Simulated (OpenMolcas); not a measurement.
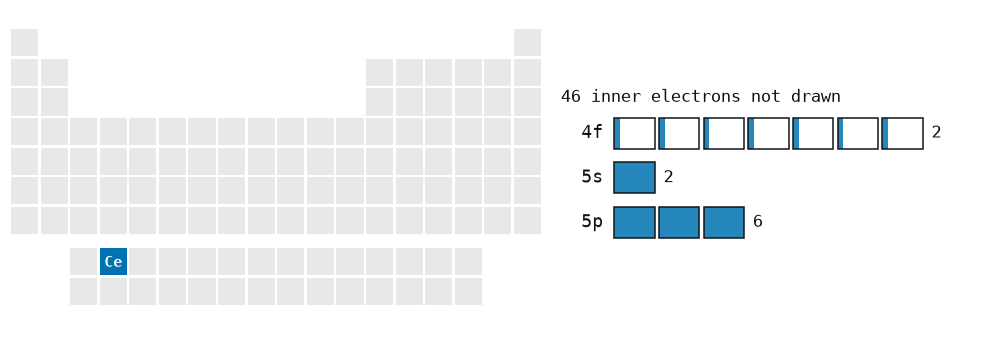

Figure 1. Left, the place of cerium in the periodic table; right, the outer shells of the leading configuration of the lowest level: a box for each of the 2l + 1 orbitals, shaded by the share of the shell that is filled, with the electron count at the right.

Ce²⁺: multiconfigurational calculation

System: Ce²⁺.
Method: state-averaged SS-CASPT2, IPEA shift 0.35, sigma2 shift 0.3 hartree, active space 2 electrons in the shell 4f, basis ANO-R1, X2C scalar Hamiltonian, spin-orbit coupling by RASSI with atomic mean-field integrals (OpenMolcas).

The input:
```
&GATEWAY
Coord
1

Ce 0.0 0.0 0.0
Basis=ANO-R1
Group=XYZ
NoMove
AngMom=0.0 0.0 0.0
AMFI
&SEWARD
&RASSCF
FileOrb=start.orb
Symmetry=1
Spin=3
nActEl=2 0 0
Inactive=15 12
Ras2=0 7
CIRoot=21 21 1
SDav=21
CIMx=300
Iter=120 100
PrWF=0.3
OrbListing=Nothing
MaxOrb=0
Atom
>>> COPY $Project.JobIph JOB001
&RASSCF
FileOrb=start.orb
Symmetry=1
Spin=1
nActEl=2 0 0
Inactive=15 12
Ras2=0 7
CIRoot=28 28 1
SDav=28
CIMx=300
Iter=120 100
PrWF=0.3
OrbListing=Nothing
MaxOrb=0
Atom
>>> COPY $Project.JobIph JOB002
&RASSI
NrOfJobIphs=2 21 28
1 2 3 4 5 6 7 8 9 10 11 12 13 14 15 16 17 18 19 20 21
1 2 3 4 5 6 7 8 9 10 11 12 13 14 15 16 17 18 19 20 21 22 23 24 25 26 27
28
IphNames
JOB001
JOB002
EJob
SpinOrbit
DIPRint=1.0
SOCoupling=1000.0
Subsets=2
MEES
Property=10
'ANGMOM' 1 'ANGMOM' 2 'ANGMOM' 3 'MLTPL  1' 1 'MLTPL  1' 2 'MLTPL  1' 3
'AMFI' 1 'AMFI' 2 'AMFI' 3 'MLTPL  2' 6
SOProperty=3
'ANGMOM' 1 'ANGMOM' 2 'ANGMOM' 3
>>> COPY JOB001 $Project.JobIph
&CASPT2
Multistate=21 1 2 3 4 5 6 7 8 9 10 11 12 13 14 15 16 17 18 19 20 21
Frozen=15 12
IPEA=0.35
Sig2=0.3
MaxIter=60
WThr=0.0 0.3 0.05
PrWF=0.5
NoMix
>>> COPY JOB002 $Project.JobIph
&CASPT2
Multistate=28 1 2 3 4 5 6 7 8 9 10 11 12 13 14 15 16 17 18 19 20 21 22
23 24 25 26 27 28
Frozen=15 12
IPEA=0.35
Sig2=0.3
MaxIter=60
WThr=0.0 0.3 0.05
PrWF=0.5
NoMix
```

The file start.orb holds starting orbitals from an earlier step. A driver script formed the levels outside the program, from RASSI's spin-orbit matrix and the CASPT2 energies (for multi-state variants, the effective Hamiltonian), averaged over the components of each term or state. The log and the time are those of the CASPT2 step.

Hardware: 1 thread of Arm Neoverse V1, 24 GiB of memory available, shared host.

Command:
```bash
OMP_NUM_THREADS=1 MOLCAS_MEM=2252 MOLCAS_PROJECT=a pymolcas a.inp > a.log  # once for each step of the input, in one work folder
```

The program's output (extracts):
```
--- CASPT2 ---
Orbital specifications:
      -----------------------

      Symmetry species                           1   2
                                                ag  au
      Frozen orbitals                           15  12
      Inactive orbitals                          0   0
      Active orbitals                            0   7
      Secondary orbitals                        12  10
      Deleted orbitals                           0   0
      Number of basis functions                 27  29
Type of calculation                        MS-CASPT2
      Fock operator                              state-specific
      IPEA shift                                 0.35
      Real shift                                 0.00
      Imaginary shift                            0.00
      Sigma^2 regularizer                        0.30
      The input orbitals will be transformed to quasi-canonical
Reference energy:       -8855.7686316210
      E2 (Non-variational):      -0.0058654804
      Shift correction:          -0.0000018675
      E2 (Variational):          -0.0058673479
      Total energy:           -8855.7744989690
      Residual norm:              0.0000003028
      Reference weight:           0.99499
      Contributions to the CASPT2 correlation energy
      Active & Virtual Only:         -0.0058654804
      One Inactive Excited:           0.0000000000
      Two Inactive Excited:           0.0000000000
Reference energy:       -8855.7686316210
      E2 (Non-variational):      -0.0059199569
      Shift correction:          -0.0000025561
      E2 (Variational):          -0.0059225130
      Total energy:           -8855.7745541340
      Residual norm:              0.0000003177
      Reference weight:           0.99487
      Contributions to the CASPT2 correlation energy
      Active & Virtual Only:         -0.0059199569
      One Inactive Excited:           0.0000000000
      Two Inactive Excited:           0.0000000000
::    CASPT2 Root  1     Total energy:  -8855.77449897
::    CASPT2 Root  2     Total energy:  -8855.77455413
::    CASPT2 Root  3     Total energy:  -8855.77449654
::    CASPT2 Root  4     Total energy:  -8855.77450006
::    CASPT2 Root  5     Total energy:  -8855.77448314
::    CASPT2 Root  6     Total energy:  -8855.77449829
::    CASPT2 Root  7     Total energy:  -8855.77448712
::    CASPT2 Root  8     Total energy:  -8855.77450199
::    CASPT2 Root  9     Total energy:  -8855.77454239
::    CASPT2 Root 10     Total energy:  -8855.77454655
::    CASPT2 Root 11     Total energy:  -8855.77451707
::    CASPT2 Root 12     Total energy:  -8855.75383415
::    CASPT2 Root 13     Total energy:  -8855.75383148
::    CASPT2 Root 14     Total energy:  -8855.75383430
::    CASPT2 Root 15     Total energy:  -8855.75383814
::    CASPT2 Root 16     Total energy:  -8855.75383495
::    CASPT2 Root 17     Total energy:  -8855.75383182
::    CASPT2 Root 18     Total energy:  -8855.75383147
::    CASPT2 Root 19     Total energy:  -8855.67546081
::    CASPT2 Root 20     Total energy:  -8855.67546084
::    CASPT2 Root 21     Total energy:  -8855.67546080
::    MS-CASPT2 Root  1     Total energy:  -8855.77455715
::    MS-CASPT2 Root  2     Total energy:  -8855.77454934
::    MS-CASPT2 Root  3     Total energy:  -8855.77454174
::    MS-CASPT2 Root  4     Total energy:  -8855.77451925
::    MS-CASPT2 Root  5     Total energy:  -8855.77450841
::    MS-CASPT2 Root  6     Total energy:  -8855.77450307
::    MS-CASPT2 Root  7     Total energy:  -8855.77449889
::    MS-CASPT2 Root  8     Total energy:  -8855.77449462
::    MS-CASPT2 Root  9     Total energy:  -8855.77448873
--- CASPT2 ---
Orbital specifications:
      -----------------------

      Symmetry species                           1   2
                                                ag  au
      Frozen orbitals                           15  12
      Inactive orbitals                          0   0
      Active orbitals                            0   7
      Secondary orbitals                        12  10
      Deleted orbitals                           0   0
      Number of basis functions                 27  29
Type of calculation                        MS-CASPT2
      Fock operator                              state-specific
      IPEA shift                                 0.35
      Real shift                                 0.00
      Imaginary shift                            0.00
      Sigma^2 regularizer                        0.30
      The input orbitals will be transformed to quasi-canonical
Reference energy:       -8855.7430349900
      E2 (Non-variational):      -0.0094642134
      Shift correction:          -0.0002262012
      E2 (Variational):          -0.0096904146
      Total energy:           -8855.7527254046
      Residual norm:              0.0000008815
      Reference weight:           0.98853
      Contributions to the CASPT2 correlation energy
      Active & Virtual Only:         -0.0094642134
      One Inactive Excited:           0.0000000000
      Two Inactive Excited:           0.0000000000
Reference energy:       -8855.7430349900
      E2 (Non-variational):      -0.0094508733
      Shift correction:          -0.0001862833
      E2 (Variational):          -0.0096371566
      Total energy:           -8855.7526721467
      Residual norm:              0.0000008441
      Reference weight:           0.98852
      Contributions to the CASPT2 correlation energy
      Active & Virtual Only:         -0.0094508733
      One Inactive Excited:           0.0000000000
      Two Inactive Excited:           0.0000000000
::    CASPT2 Root  1     Total energy:  -8855.75272540
::    CASPT2 Root  2     Total energy:  -8855.75267215
::    CASPT2 Root  3     Total energy:  -8855.75233834
::    CASPT2 Root  4     Total energy:  -8855.75236437
::    CASPT2 Root  5     Total energy:  -8855.75219309
::    CASPT2 Root  6     Total energy:  -8855.75257531
::    CASPT2 Root  7     Total energy:  -8855.75276199
::    CASPT2 Root  8     Total energy:  -8855.75260922
::    CASPT2 Root  9     Total energy:  -8855.75255160
::    CASPT2 Root 10     Total energy:  -8855.70318344
::    CASPT2 Root 11     Total energy:  -8855.70319088
::    CASPT2 Root 12     Total energy:  -8855.70318309
::    CASPT2 Root 13     Total energy:  -8855.70318685
::    CASPT2 Root 14     Total energy:  -8855.70318367
::    CASPT2 Root 15     Total energy:  -8855.68428336
::    CASPT2 Root 16     Total energy:  -8855.68394476
::    CASPT2 Root 17     Total energy:  -8855.68406463
::    CASPT2 Root 18     Total energy:  -8855.68408077
::    CASPT2 Root 19     Total energy:  -8855.68404311
::    CASPT2 Root 20     Total energy:  -8855.68422980
::    CASPT2 Root 21     Total energy:  -8855.68429499
::    CASPT2 Root 22     Total energy:  -8855.68436982
::    CASPT2 Root 23     Total energy:  -8855.68422585
::    CASPT2 Root 24     Total energy:  -8855.68333596
::    CASPT2 Root 25     Total energy:  -8855.68407147
::    CASPT2 Root 26     Total energy:  -8855.68378238
::    CASPT2 Root 27     Total energy:  -8855.68396781
::    CASPT2 Root 28     Total energy:  -8855.58060882
::    MS-CASPT2 Root  1     Total energy:  -8855.75276351
::    MS-CASPT2 Root  2     Total energy:  -8855.75272873
```

Spin-orbit levels, grouped by J and assigned:

| Configuration | Level | E (eV) | LS purity (%) | Landé g |
| --- | --- | --- | --- | --- |
| 4f² | ³H₄ | 0 | 97 | 0.805 |
| 4f² | ³H₅ | 0.2037 | 100 | 1.033 |
| 4f² | ³H₆ | 0.4194 | 100 | 1.167 |
| 4f² | ³F₂ | 0.6366 | 99 | 0.670 |
| 4f² | ¹G₄ | 0.7472 | 58 | 1.097 |
| 4f² | ³F₃ | 0.7664 | 100 | 1.084 |
| 4f² | ³F₄ | 1.025 | 60 | 1.148 |
| 4f² | ¹D₂ | 2.172 | 95 | 1.013 |
| 4f² | ¹I₆ | 2.705 | 100 | 1.000 |
| 4f² | ³P₀ | 2.839 | 99 | – |
| 4f² | ³P₁ | 2.899 | 100 | 1.501 |
| 4f² | ³P₂ | 3.001 | 97 | 1.484 |
| 4f² | ¹S₀ | 5.540 | 99 | – |

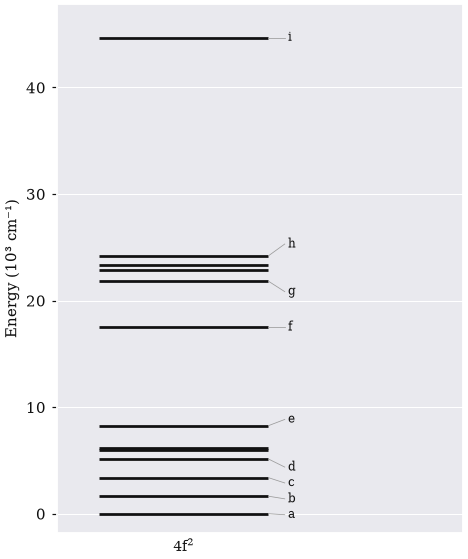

Figure 2. The lowest computed levels of Ce²⁺ (cerium, Z = 58), 9 of them lettered. a: 4f² ³H₄ at 0; b: 4f² ³H₅ at 1,640 cm⁻¹; c: 4f² ³H₆ at 3,380 cm⁻¹; d: 4f² ³F₂ at 5,130 cm⁻¹; e: 4f² ³F₄ at 8,260 cm⁻¹; f: 4f² ¹D₂ at 17,500 cm⁻¹; g: 4f² ¹I₆ at 21,800 cm⁻¹; h: 4f² ³P₂ at 24,200 cm⁻¹; i: 4f² ¹S₀ at 44,700 cm⁻¹.

Key numbers:

```tsv
quantity	value
outcome	converged; degenerate states are split by up to 227 cm⁻¹
lowest level	4f² ³H₄
first excited level	4f² ³H₅, 1,643 cm⁻¹ (measured: 1,528)
energy of the lowest spin-free term	−8855.77451 hartree
energy of the lowest spin-orbit level	−8855.78334 hartree
CASPT2 correlation energy	−0.0059 hartree
largest spread among components of a term	226.9 cm⁻¹
lowest reference weight	0.954
wall time	8.6 s
```

Notes:

Against measured levels the run misses widely: 4f2 3P J = 0 comes out at 22,900 cm⁻¹ where 16,072 cm⁻¹ is measured. The components of ¹I, which symmetry makes degenerate, are split by 227 cm⁻¹ in CASPT2, and those of 1 more by over 50 cm⁻¹. This is an artefact; the levels of such states rest on averages and are uncertain by about as much. The run is of multi-state type; this report uses its single-state energies. To bear in mind: only configurations of the active space are included.
